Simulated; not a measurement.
# ε₂ of Si by PBE, LDA and PBEsol

Si (space group Fd3̄m, No. 227); a = 5.427 Å. The same cell was run with PBE, LDA and PBEsol on 12 × 12 × 12 k-points with the bands interpolated in between, for independent particles. The plot shows ε₂.

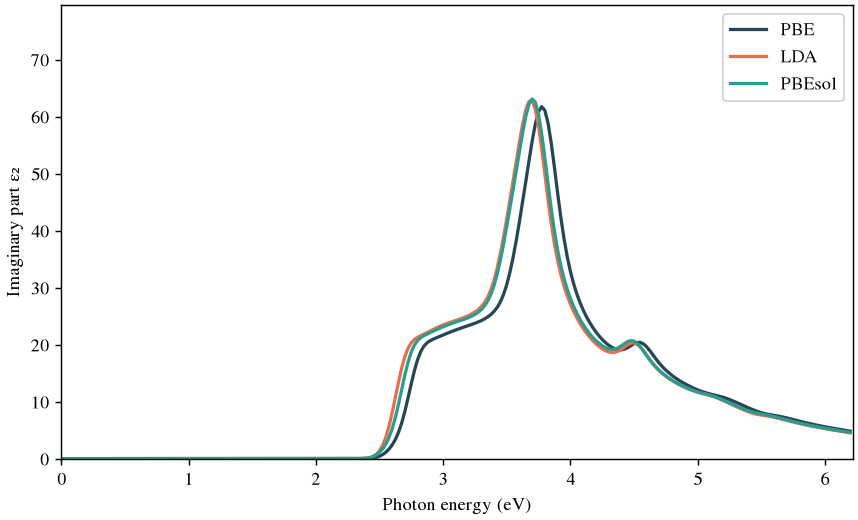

| functional | smallest vertical gap (eV) | ε∞ | one peak of ε₂ (eV) |
| --- | --- | --- | --- |
| PBE | 2.56 | 13.50 | 3.8 |
| LDA | 2.53 | 14.12 | 3.7 |
| PBEsol | 2.52 | 14.01 | 3.7 |

The vertical gaps agree to within 0.04 eV. The attraction between electron and hole is left out; it would move strength to lower energies. Local fields are left out. With PBE the smallest gap of all, 0.57 eV, is indirect; the weak absorption that sets in there needs phonons and is missing here. All of these functionals as a rule give too small a gap.

The crystal structure behind this run, an ordinary form of Si, was measured under non-ambient conditions.

Unless a measurement is named, the values are calculated.

Wall times of the underlying runs (SCF, optical response and bands, Si, 2 atoms, k-mesh 7×7×7, cutoff 420 eV, dense mesh 12×12×12), all on 4 threads of Arm Neoverse V1, shared host:

| level | wall time |
| --- | --- |
| PBEsol | 4.1 s |
| LDA | 3.7 s |
| PBE | 3.1 s |
